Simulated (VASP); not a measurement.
# InAs: density of states

InAs (space group F4̄3m, No. 216), a = 6.058 Å. Calculated in VASP with the PBE functional and spin–orbit coupling (10 × 10 × 10 k-points). Zero is the Fermi level.

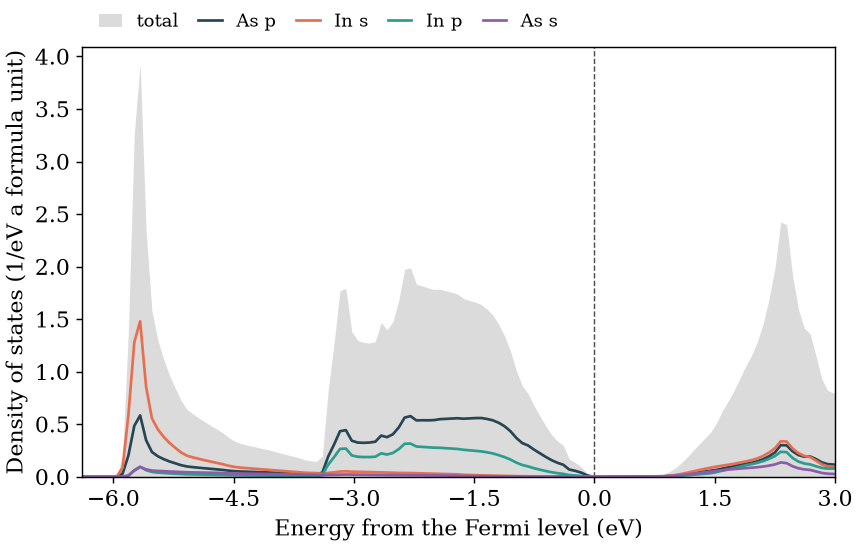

At the Fermi level there are 0 states per eV and formula unit. The Fermi level lies in a dip, since the 2 eV below it average 1.0. The filled states reach without a break from zero down to about −5.9 eV and hold 6 electrons a formula unit. The run's other 12 electrons a formula unit lie deeper. What lies between the atoms' spheres is in the total alone.

Cost of the run (VASP, SCF and DOS, PBE, spin-orbit, InAs, 2 atoms, k-mesh 10×10×10, cutoff 400 eV): 42 s of wall time on 2 MPI ranks of Intel Xeon 6975P-C (Granite Rapids), shared host.
